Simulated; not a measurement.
# CsC2O2: a trial structure relaxed, part 2 of 3

Aim: relax CsC2O2 from this start, structure listed in a database for this formula (C2/m, No. 12), and see where it ends.

DFT PBEsol, scalar-relativistic, plane waves, PAW. Earlier steps stand in the parts before.

## (3) The relaxation

input.yaml reads:

```yaml
crystal:
  lattice:
    - [5.763903, -3.583972, 0.0]
    - [5.763903, 3.583972, 0.0]
    - [-0.102201, 0.0, 4.844192]
  atoms:
    - { symbol: Cs, position: [0.656553, 0.656553, 0.803418] }
    - { symbol: Cs, position: [0.343447, 0.343447, 0.196582] }
    - { symbol: C, position: [0.848278, 0.055104, 0.598773] }
    - { symbol: C, position: [0.151722, 0.944896, 0.401227] }
    - { symbol: C, position: [0.944896, 0.151722, 0.401227] }
    - { symbol: C, position: [0.055104, 0.848278, 0.598773] }
    - { symbol: O, position: [0.663938, 0.12291, 0.714626] }
    - { symbol: O, position: [0.12291, 0.663938, 0.714626] }
    - { symbol: O, position: [0.87709, 0.336062, 0.285374] }
    - { symbol: O, position: [0.336062, 0.87709, 0.285374] }
basis:
  ecutwfc: 420
kpoints:
  mp_grid: { grid: [4, 4, 6] }
hamiltonian:
  xc: pbesol
scf:
  occupations: { method: gaussian, width: 0.02 }
output:
  forces: true
  stress: true
  eigenvalues: true
relax:
  adjacent_minimum: "off"
  f_tol: 0.01
  max_steps: 80
  cell: { stress_tol: 0.05 }
```

Started as:

```
> dft run input.yaml --threads 1 --pin off --max-ram 2560MiB --backend cpu --events-out ev --progress --plain --runs-dir out
```

Log:

```text
Warning: RAYON_NUM_THREADS=1 ignored (pool sized by the plan → 1); use --threads N
Engine: dft, aarch64-unknown-linux-gnu
Pseudopotentials: kind: paw
Pseudopotential: Cs, paw, valence charge 9, recommended cutoff 420 eV (normal), Cs.paw
Pseudopotential: C, paw, valence charge 4, recommended cutoff 420 eV (normal), C.paw
Pseudopotential: O, paw, valence charge 6, recommended cutoff 420 eV (normal), O.paw
Functional definition: PBEsol
  exchange = pbesol_x
  correlation = pbesol_c
Crystal: 10 atoms, lattice volume = 200.139 Å³
Basis set: ecut = 420 eV, 3889 PW (Γ), exchange–correlation on 96×96×72 points (8 copies of the dense FFT grid, shifted against one another)
Bands: 39, of which v1, the nominal top of the filled ones, is band 29 counted from 1 (28 counted from 0)
Symmetry: 4 space group operations
Space group: C2/m (ITA 12), of the structure as read, at distance tolerance 5.8e-5 Å
k-points: 34 of 96
Non-local potential: Cs, projectors of the file, l = 0: 3, l = 1: 2, l = 2: 2, l = 3: 2
Non-local potential: C, projectors of the file, l = 0: 2, l = 1: 2, l = 2: 1
Non-local potential: O, projectors of the file, l = 0: 2, l = 1: 2, l = 2: 1
PAW form: soft (Blöchl's): semilocal exchange-correlation on the pseudo side does not see the compensation charge
PAW frozen core: Cs, regenerated for the run's functional, and the local potential with it (the file was generated under x = pbe(κ = 0.804, μ = 0.2195149727645171), c = pbe(β = 0.06672455060314922))
PAW frozen core: C, regenerated for the run's functional, and the local potential with it (the file was generated under x = pbe(κ = 0.804, μ = 0.2195149727645171), c = pbe(β = 0.06672455060314922))
PAW frozen core: O, regenerated for the run's functional, and the local potential with it (the file was generated under x = pbe(κ = 0.804, μ = 0.2195149727645171), c = pbe(β = 0.06672455060314922))
PAW one-centre angular grid: Cs, 194 points (default); XC on 64 Gauss nodes
PAW one-centre angular grid: C, 110 points (default); XC on 64 Gauss nodes
PAW one-centre angular grid: O, 110 points (default); XC on 64 Gauss nodes
Initial density: superposition of atomic densities (neutral atoms: chi_scale 0, normalization atom), corrected by the library's trained network
Initial wavefunctions: pseudopotential atomic-orbital guess
Functional: x = pbesol(κ = 0.804, μ = 0.12345679012345678), c = pbesol(β = 0.046)
SCF iter   1: F=—  HF=-14402.291989 eV  |F-HF|=—  |Δ(HF+E_count)|=         —  Δρ=6.64e-3  dr2=1.07e-1  ethr=1.77e-3  ⟨swp⟩=8.3  Hψ=7069  notcnv=0  defer=2
preconditioner: auto → Resta (q_TF=auto, 2.219 Å⁻¹)  ε∞=3.0  [insulator: Δε(μ)=2.766 eV  Ē_g=14.291 eV  σ=0.020 eV  W_gap=1.00  n_scr=36 (ndim 8)  ℏωp=20.0 eV  f_vac=0.143  D(μ)=0.00/eV (n_scr^D=0)  ε∞_Penn≈3.0]
SCF iter   2: F=—  HF=-14402.273230 eV  |F-HF|=—  |Δ(HF+E_count)|=   1.88e-2  Δρ=3.69e-3  dr2=1.73e-2  ethr=1.84e-4  ⟨swp⟩=2.1  Hψ=2428  notcnv=0  defer=131
SCF iter   3: F=—  HF=-14402.271328 eV  |F-HF|=—  |Δ(HF+E_count)|=   1.90e-3  Δρ=1.46e-3  dr2=5.08e-3  ethr=2.99e-5  ⟨swp⟩=2.0  Hψ=2319  notcnv=0  defer=134
SCF iter   4: F=—  HF=-14402.271260 eV  |F-HF|=—  |Δ(HF+E_count)|=   6.83e-5  Δρ=3.63e-4  dr2=4.00e-4  ethr=8.76e-6  ⟨swp⟩=2.0  Hψ=1828  notcnv=0  defer=134
SCF iter   5: F=—  HF=-14402.271575 eV  |F-HF|=—  |Δ(HF+E_count)|=   3.15e-4  Δρ=9.61e-5  dr2=2.17e-5  ethr=6.90e-7  ⟨swp⟩=2.0  Hψ=2278  notcnv=0  defer=134
SCF iter   6: F=—  HF=-14402.271626 eV  |F-HF|=—  |Δ(HF+E_count)|=   5.14e-5  Δρ=1.86e-5  dr2=1.16e-6  ethr=3.75e-8  ⟨swp⟩=2.0  Hψ=1984  notcnv=0  defer=134
SCF iter   7: F=-14402.271629 eV  HF=-14402.271629 eV  |F-HF|=1.84e-7  |Δ(HF+E_count)|=   2.43e-6  Δρ=5.63e-6  dr2=6.31e-8  ethr=1.72e-10  ⟨swp⟩=11.4  Hψ=7688  notcnv=0
SCF 1 converged in 7 iterations: F = -14402.271629 eV  dr2 = 6.31e-8
relax step   1: F+E_penalty+E_count = -14402.27162894 eV  Δ(F+E_penalty+E_count) = +0.000e0 eV  max|allowed force component| = 3.480e-1 eV/Å  Δτ_max = 0.0000 Å  P = -1.967 GPa  Ω = 200.139 Å³  (7 SCF iters, dr2 threshold 1.00e-7 eV, accepted)
Crystal: 10 atoms, lattice volume = 187.274 Å³
Basis set: ecut = 420 eV, 3675 PW (Γ), exchange–correlation on 96×96×72 points (8 copies of the dense FFT grid, shifted against one another)
Initial density: handed on by an earlier stage of this run
Initial wavefunctions: those handed on with the density
iter 1 solved again at ethr=1.34e-4 eV; its pass at ethr=3.10e-3 eV (dr2=7.75e-2 eV) is discarded
SCF iter   1: F=—  HF=-14402.371824 eV  |F-HF|=—  |Δ(HF+E_count)|=         —  Δρ=1.08e-2  dr2=8.15e-2  ethr=1.34e-4  ⟨swp⟩=3.4  Hψ=7677  notcnv=0
preconditioner: auto → Resta (q_TF=auto, 2.244 Å⁻¹)  ε∞=3.0  [insulator: Δε(μ)=2.649 eV  Ē_g=14.516 eV  σ=0.020 eV  W_gap=1.00  n_scr=36 (ndim 8)  ℏωp=20.7 eV  f_vac=0.120  D(μ)=0.00/eV (n_scr^D=0)  ε∞_Penn≈3.0]
SCF iter   2: F=—  HF=-14402.356577 eV  |F-HF|=—  |Δ(HF+E_count)|=   1.52e-2  Δρ=5.36e-3  dr2=2.35e-2  ethr=1.34e-4  ⟨swp⟩=2.4  Hψ=2242  notcnv=0  defer=1
SCF iter   3: F=—  HF=-14402.353273 eV  |F-HF|=—  |Δ(HF+E_count)|=   3.30e-3  Δρ=2.33e-3  dr2=5.52e-3  ethr=4.05e-5  ⟨swp⟩=3.5  Hψ=2408  notcnv=0  defer=1
SCF iter   4: F=—  HF=-14402.352633 eV  |F-HF|=—  |Δ(HF+E_count)|=   6.40e-4  Δρ=3.30e-4  dr2=2.82e-4  ethr=9.52e-6  ⟨swp⟩=2.6  Hψ=2482  notcnv=0  defer=1
SCF iter   5: F=—  HF=-14402.352825 eV  |F-HF|=—  |Δ(HF+E_count)|=   1.92e-4  Δρ=5.98e-5  dr2=1.26e-5  ethr=4.86e-7  ⟨swp⟩=2.1  Hψ=2272  notcnv=0
SCF iter   6: F=-14402.352850 eV  HF=-14402.352848 eV  |F-HF|=1.49e-6  |Δ(HF+E_count)|=   2.34e-5  Δρ=1.57e-5  dr2=6.61e-7  ethr=1.72e-9  ⟨swp⟩=8.8  Hψ=8143  notcnv=0
SCF 2 converged in 6 iterations: F = -14402.352850 eV  dr2 = 6.61e-7
relax step   2: F+E_penalty+E_count = -14402.35284959 eV  Δ(F+E_penalty+E_count) = -8.122e-2 eV  max|allowed force component| = 1.383e-1 eV/Å  Δτ_max = 0.0629 Å  P = -0.016 GPa  Ω = 187.274 Å³  energy of the carried Pulay correction = +3.053e-2 eV  (6 SCF iters, dr2 threshold 1.00e-6 eV, accepted)
Crystal: 10 atoms, lattice volume = 189.515 Å³
Basis set: ecut = 420 eV, 3699 PW (Γ), exchange–correlation on 96×96×72 points (8 copies of the dense FFT grid, shifted against one another)
iter 1 solved again at ethr=2.02e-5 eV; its pass at ethr=3.10e-3 eV (dr2=1.17e-2 eV) is discarded
SCF iter   1: F=—  HF=-14402.354978 eV  |F-HF|=—  |Δ(HF+E_count)|=         —  Δρ=3.91e-3  dr2=1.13e-2  ethr=2.02e-5  ⟨swp⟩=3.4  Hψ=6828  notcnv=0
preconditioner: auto → Resta (q_TF=auto, 2.240 Å⁻¹)  ε∞=3.0  [insulator: Δε(μ)=2.671 eV  Ē_g=14.522 eV  σ=0.020 eV  W_gap=1.00  n_scr=36 (ndim 8)  ℏωp=20.5 eV  f_vac=0.131  D(μ)=0.00/eV (n_scr^D=0)  ε∞_Penn≈3.0]
SCF iter   2: F=—  HF=-14402.352751 eV  |F-HF|=—  |Δ(HF+E_count)|=   2.23e-3  Δρ=1.92e-3  dr2=2.83e-3  ethr=1.94e-5  ⟨swp⟩=2.8  Hψ=2376  notcnv=0
SCF iter   3: F=—  HF=-14402.352522 eV  |F-HF|=—  |Δ(HF+E_count)|=   2.30e-4  Δρ=8.97e-4  dr2=1.19e-3  ethr=4.88e-6  ⟨swp⟩=2.3  Hψ=2367  notcnv=0
SCF iter   4: F=—  HF=-14402.352284 eV  |F-HF|=—  |Δ(HF+E_count)|=   2.38e-4  Δρ=1.32e-4  dr2=3.61e-5  ethr=2.06e-6  ⟨swp⟩=2.1  Hψ=1903  notcnv=0
SCF iter   5: F=—  HF=-14402.352304 eV  |F-HF|=—  |Δ(HF+E_count)|=   2.00e-5  Δρ=4.02e-5  dr2=2.83e-6  ethr=6.22e-8  ⟨swp⟩=2.3  Hψ=2127  notcnv=0
SCF iter   6: F=-14402.352307 eV  HF=-14402.352307 eV  |F-HF|=2.79e-7  |Δ(HF+E_count)|=   2.76e-6  Δρ=6.89e-6  dr2=1.15e-7  ethr=1.72e-9  ⟨swp⟩=9.5  Hψ=7078  notcnv=0
SCF 3 converged in 6 iterations: F = -14402.352307 eV  dr2 = 1.15e-7
relax step   3: F+E_penalty+E_count = -14402.35230691 eV  Δ(F+E_penalty+E_count) = +5.427e-4 eV  max|allowed force component| = 1.155e-2 eV/Å  Δτ_max = 0.0300 Å  P = -0.033 GPa  Ω = 189.515 Å³  energy of the carried Pulay correction = +2.506e-2 eV  (6 SCF iters, dr2 threshold 1.00e-6 eV, accepted)
[... from here on, the SCF cycles and remarks between the steps are left out ...]
relax step   4: F+E_penalty+E_count = -14402.35267279 eV  Δ(F+E_penalty+E_count) = -3.659e-4 eV  max|allowed force component| = 4.416e-3 eV/Å  Δτ_max = 0.0086 Å  P = -0.007 GPa  Ω = 189.448 Å³  energy of the carried Pulay correction = +2.523e-2 eV  (6 SCF iters, dr2 threshold 2.05e-8 eV, accepted)
relax step   5: F+E_penalty+E_count = -14402.35310884 eV  Δ(F+E_penalty+E_count) = -4.361e-4 eV  max|allowed force component| = 4.145e-3 eV/Å  Δτ_max = 0.0033 Å  P = +0.010 GPa  Ω = 189.303 Å³  energy of the carried Pulay correction = +2.558e-2 eV  (7 SCF iters, accepted)
relax step   6: F+E_penalty+E_count = -14402.35337927 eV  Δ(F+E_penalty+E_count) = -2.704e-4 eV  max|allowed force component| = 2.919e-3 eV/Å  Δτ_max = 0.0048 Å  P = +0.004 GPa  Ω = 189.219 Å³  energy of the carried Pulay correction = +2.578e-2 eV  (7 SCF iters, accepted)
relax step   7: F+E_penalty+E_count = -14402.33420810 eV  Δ(F+E_penalty+E_count) = +1.917e-2 eV  max|allowed force component| = 2.607e-3 eV/Å  Δτ_max = 0.0000 Å  P = -0.169 GPa  Ω = 189.219 Å³  stress off target by 1.89e-1 GPa  SCF on the basis re-selected at this cell (its energy is not comparable with the rows above)  (6 SCF iters)
relax step   8: F+E_penalty+E_count = -14402.33837055 eV  Δ(F+E_penalty+E_count) = -4.162e-3 eV  max|allowed force component| = 2.911e-3 eV/Å  Δτ_max = 0.0109 Å  P = -0.022 GPa  Ω = 187.826 Å³  energy of the carried Pulay correction = +3.296e-3 eV  (6 SCF iters, dr2 threshold 8.95e-8 eV, accepted)
relax step   9: F+E_penalty+E_count = -14402.33519241 eV  Δ(F+E_penalty+E_count) = +3.178e-3 eV  max|allowed force component| = 2.860e-3 eV/Å  Δτ_max = 0.0000 Å  P = -0.038 GPa  Ω = 187.826 Å³  stress off target by 6.04e-2 GPa  SCF on the basis re-selected at this cell (its energy is not comparable with the rows above)  (6 SCF iters)
relax step  10: F+E_penalty+E_count = -14402.33618565 eV  Δ(F+E_penalty+E_count) = -9.932e-4 eV  max|allowed force component| = 2.315e-3 eV/Å  Δτ_max = 0.0023 Å  P = -0.006 GPa  Ω = 187.459 Å³  energy of the carried Pulay correction = +9.013e-4 eV  (6 SCF iters, dr2 threshold 9.13e-9 eV, accepted)
relax step  11: F+E_penalty+E_count = -14402.33671045 eV  Δ(F+E_penalty+E_count) = -5.248e-4 eV  max|allowed force component| = 1.358e-3 eV/Å  Δτ_max = 0.0014 Å  P = +0.008 GPa  Ω = 187.269 Å³  energy of the carried Pulay correction = +1.387e-3 eV  (7 SCF iters, accepted)
iter 1 solved again at ethr=1.93e-7 eV; its pass at ethr=3.10e-3 eV (dr2=1.12e-4 eV) is discarded
SCF iter   1: F=—  HF=-14402.335346 eV  |F-HF|=—  |Δ(HF+E_count)|=         —  Δρ=2.48e-5  dr2=1.54e-7  ethr=1.93e-7  ⟨swp⟩=3.9  Hψ=11595  notcnv=0
preconditioner: auto → Resta (q_TF=auto, 2.244 Å⁻¹)  ε∞=3.0  [insulator: Δε(μ)=2.665 eV  Ē_g=14.548 eV  σ=0.020 eV  W_gap=1.00  n_scr=36 (ndim 8)  ℏωp=20.7 eV  f_vac=0.128  D(μ)=0.00/eV (n_scr^D=0)  ε∞_Penn≈3.0]
SCF iter   2: F=—  HF=-14402.335251 eV  |F-HF|=—  |Δ(HF+E_count)|=   9.43e-5  Δρ=1.19e-5  dr2=4.05e-8  ethr=2.65e-10  ⟨swp⟩=2.5  Hψ=2484  notcnv=0
SCF iter   3: F=—  HF=-14402.335252 eV  |F-HF|=—  |Δ(HF+E_count)|=   3.17e-7  Δρ=4.19e-6  dr2=1.67e-8  ethr=6.99e-11  ⟨swp⟩=2.1  Hψ=2307  notcnv=0
SCF iter   4: F=—  HF=-14402.335252 eV  |F-HF|=—  |Δ(HF+E_count)|=   1.39e-8  Δρ=7.07e-7  dr2=2.18e-10  ethr=2.88e-11  ⟨swp⟩=2.0  Hψ=2279  notcnv=0
SCF iter   5: F=-14402.335252 eV  HF=-14402.335252 eV  |F-HF|=5.46e-12  |Δ(HF+E_count)|=  7.88e-10  Δρ=1.04e-7  dr2=8.15e-12  ethr=1.00e-12  ⟨swp⟩=7.1  Hψ=5451  notcnv=0
SCF 12 converged in 5 iterations: F = -14402.335252 eV  dr2 = 8.15e-12
relax step  12: F+E_penalty+E_count = -14402.33525162 eV  Δ(F+E_penalty+E_count) = +1.459e-3 eV  max|allowed force component| = 1.267e-3 eV/Å  Δτ_max = 0.0000 Å  P = +0.004 GPa  Ω = 187.269 Å³  stress off target by 2.28e-2 GPa  SCF on the basis re-selected at this cell (its energy is not comparable with the rows above)  (5 SCF iters)
basis re-selected at this cell: Δ(F+E_penalty+E_count) = +1.459e-3 eV, ΔP = -0.004 GPa vs the last step (what re-selecting the basis moved, of the pressure what is left beyond the Pulay correction that the steps carried, after the strain that the cell walked since its last selection, with what the two solves' SCF thresholds leave and, on support functions, any second-order correction that the steps lacked; it is no measure of the basis error at this ecutwfc). This SCF's stress stands 2.28e-2 GPa from its target on what of the cell is left free (relax.cell.stress_tol is 5.00e-2 GPa) and its largest allowed force component is 1.27e-3 eV/Å (relax.f_tol is 1.00e-2 eV/Å): within both
SCF converged after 5 iterations
Free energy (F): -14402.335252 eV
Harris-Foulkes:  -14402.335252 eV  (|F-HF|=5.46e-12)
Internal energy: -14402.335252 eV  (E = F + TS)
E sigma→0 (E₀):  -14402.335252 eV
Fermi energy:    5.463302 eV
--- Per-component energies (eV) ---
  E_band       = -292.840401
  E_kinetic    = 1344.196018
  E_local      = -3438.233244  (includes V_loc(G=0)·N_el)
  E_nonlocal   = 366.499483
  E_hartree    = 1254.099084
  E_xc         = -825.077186
  E_vxc        = -859.696346  (∫ρ·V_xc dr)
  E_paw        = -10958.155835  (= ΣΔE_a)
  E_vpaw       = -213.814283  (= ΣTr[D̂ρ^β])
  E_aug_tail   = 0.009856  (compensation charges beyond the density's cutoff)
  E_ewald      = -2146.187302
  E_core_change = 0.513874  (= ΣΔE_core)
  E_smearing   = -0.000000  (= −TS)
  E_closure    = -0.000000  (closes the sum)
  Σ components = -14402.335252   (vs F -14402.335252, Δ=0.00e0)
--- Forces (eV/Å), atoms counted from 1 ---
  atom   1  Cs     0.00003259    -0.00000000    -0.00000864
  atom   2  Cs    -0.00003259     0.00000000     0.00000864
  atom   3  C     -0.00126707    -0.00039027     0.00058878
  atom   4  C      0.00126707     0.00039027    -0.00058878
  atom   5  C      0.00126707    -0.00039027    -0.00058878
  atom   6  C     -0.00126707     0.00039027     0.00058878
  atom   7  O      0.00123153     0.00024292    -0.00099567
  atom   8  O      0.00123153    -0.00024292    -0.00099567
  atom   9  O     -0.00123153     0.00024292     0.00099567
  atom  10  O     -0.00123153    -0.00024292     0.00099567
  max |Σ_I F_I| component: 4.34e-19 eV/Å
--- Stress (GPa, compression-positive) ---
       -0.011349       0.000000      -0.019172
        0.000000       0.015466      -0.000000
       -0.019169      -0.000000       0.009278
  P = ⅓ Tr σ = 0.0045 GPa (0.045 kbar)
--- Band table (eV; the first three rows and the last of 34) ---
  k-point 0: bands = ["-17.4758", "-16.7840", "-16.7533", "-16.4916", "-16.4544", "-16.4203", "-12.2614", "-5.4942", "-5.4619", "-4.3600", "-3.9499", "-3.7204", "-3.4938", "-3.3753", "-3.3055", "-2.7907", "-2.5198", "-2.2043", "-2.1269", "-1.3191", "-1.2289", "-0.3802", "-0.3312", "0.2015", "1.2036", "1.7768", "1.8721", "3.4277", "3.9951", "6.8064", "6.9330", "7.2475", "9.4268", "9.9862", "10.1122", "10.4460", "10.4843", "10.7332", "10.9999"]
  k-point 1: bands = ["-17.4503", "-16.7786", "-16.7672", "-16.5100", "-16.4432", "-16.4236", "-12.2638", "-5.5554", "-5.5152", "-4.3172", "-3.8196", "-3.6834", "-3.5867", "-3.5265", "-3.4116", "-2.6434", "-2.4331", "-2.2250", "-2.2090", "-1.3215", "-1.3127", "-0.3656", "-0.3106", "0.2884", "1.2092", "1.8182", "1.9143", "3.4286", "4.0178", "6.8717", "6.9594", "7.5761", "9.1329", "9.8621", "10.0836", "10.3924", "10.5147", "11.0549", "11.1778"]
  k-point 2: bands = ["-17.3924", "-16.8125", "-16.7675", "-16.5086", "-16.4486", "-16.4305", "-12.2687", "-5.6664", "-5.6080", "-4.2332", "-3.8697", "-3.6944", "-3.6043", "-3.5052", "-3.4559", "-2.5620", "-2.4727", "-2.4399", "-2.0883", "-1.4581", "-1.2739", "-0.3491", "-0.2923", "0.4438", "1.2202", "1.8986", "2.0033", "3.4467", "4.0563", "7.0111", "7.0147", "8.3618", "8.8445", "9.4675", "10.1148", "10.2567", "10.3160", "11.6410", "11.6544"]
  k-point 33: bands = ["-17.3211", "-16.8002", "-16.7695", "-16.5289", "-16.5246", "-16.4276", "-12.2713", "-5.6375", "-5.5221", "-4.1934", "-3.8801", "-3.8294", "-3.4709", "-3.3554", "-3.3382", "-3.0759", "-2.6524", "-2.3386", "-1.9695", "-1.5005", "-1.1703", "-0.4685", "-0.2685", "0.4913", "1.2841", "1.7800", "1.8484", "3.3235", "3.8237", "6.9353", "7.0784", "8.9933", "9.2266", "10.4834", "10.6059", "10.7103", "11.1231", "11.3866", "11.6913"]
--- Relaxed structure (9 steps of the walk, 9 accepted, 3 SCFs on fresh bases) ---
  F+E_penalty+E_count = -14402.33525162 eV   max|allowed force component| = 1.267e-3 eV/Å   (the final SCF, on the basis selected at the relaxed cell)
  cell:  # Å, volume = 187.2687 Å³
    - [5.60773373513077, -3.4946529013711207, 0.03991203210598209]
    - [5.60773373513077, 3.4946529013711207, 0.03991203210598209]
    - [-0.06588841776701625, 0.0, 4.777504578022001]
  atoms:
    - { symbol: Cs, position: [0.6541552276136169, 0.6541552276136169, 0.7933409556773054] }
    - { symbol: Cs, position: [0.3458447723863831, 0.3458447723863831, 0.20665904432269444] }
    - { symbol: C, position: [0.8448963352197737, 0.05648245912607703, 0.6021166560063542] }
    - { symbol: C, position: [0.15510366478022614, 0.9435175408739228, 0.39788334399364567] }
    - { symbol: C, position: [0.9435175408739228, 0.15510366478022614, 0.39788334399364567] }
    - { symbol: C, position: [0.05648245912607703, 0.8448963352197737, 0.6021166560063542] }
    - { symbol: O, position: [0.6573164324754338, 0.12570001050151605, 0.72142340212065] }
    - { symbol: O, position: [0.12570001050151605, 0.6573164324754338, 0.72142340212065] }
    - { symbol: O, position: [0.8742999894984838, 0.3426835675245661, 0.2785765978793498] }
    - { symbol: O, position: [0.3426835675245661, 0.8742999894984838, 0.2785765978793498] }
```

Run time: 4 min. Hardware: 1 thread of Arm Neoverse V2, shared host; peak memory 0.54 GiB.

Relaxation path:

```csv
step,energy from step 1 (eV/cell),largest force component (eV/Å),pressure (GPa),volume (Å³)
1,0.0000,0.3480,-1.97,200.14
2,-0.0812,0.1383,-0.02,187.27
3,-0.0807,0.0116,-0.03,189.51
4,-0.0810,0.0044,-0.01,189.45
5,-0.0815,0.0041,0.01,189.30
6,-0.0817,0.0029,0.00,189.22
7,-0.0626,0.0026,-0.17,189.22
8,-0.0667,0.0029,-0.02,187.83
9,-0.0636,0.0029,-0.04,187.83
10,-0.0646,0.0023,-0.01,187.46
11,-0.0651,0.0014,0.01,187.27
12,-0.0636,0.0013,0.00,187.27
```

Step 1 is the start. Steps 7, 9, 12 each repeat the geometry before them on a plane-wave basis chosen anew, so the energy can jump there without any move.

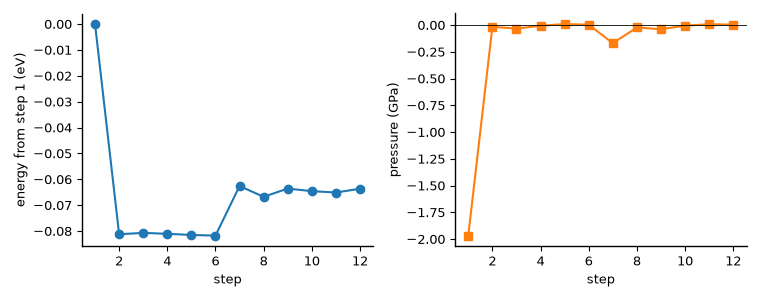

Energy and pressure along the relaxation.

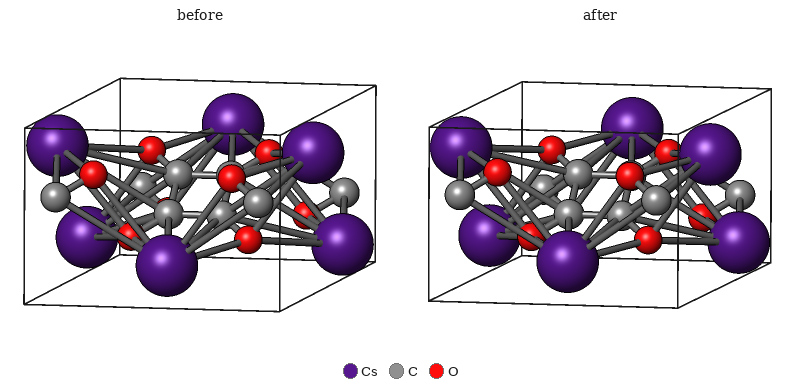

The structure before (left) and after (right) the relaxation, drawn at the same scale.

Lengths and angles in the start's conventional setting:

|  | before | after | change |
| --- | --- | --- | --- |
| a (Å) | 11.528 | 11.216 | -2.7 % |
| b (Å) | 7.168 | 6.989 | -2.5 % |
| c (Å) | 4.845 | 4.778 | -1.4 % |
| β (°) | 91.21 | 90.38 | -0.9 % |
| volume (Å³/atom) | 20.01 | 18.73 | -6.4 % |
| shortest distance (Å) | 1.264 | 1.255 | -0.7 % |
| space group (0.01 Å) | C2/m | C2/m | same |

Forces and stress were held to the start's 4 operations: a distortion of lower symmetry was not tested.

[end of part 2 of 3]
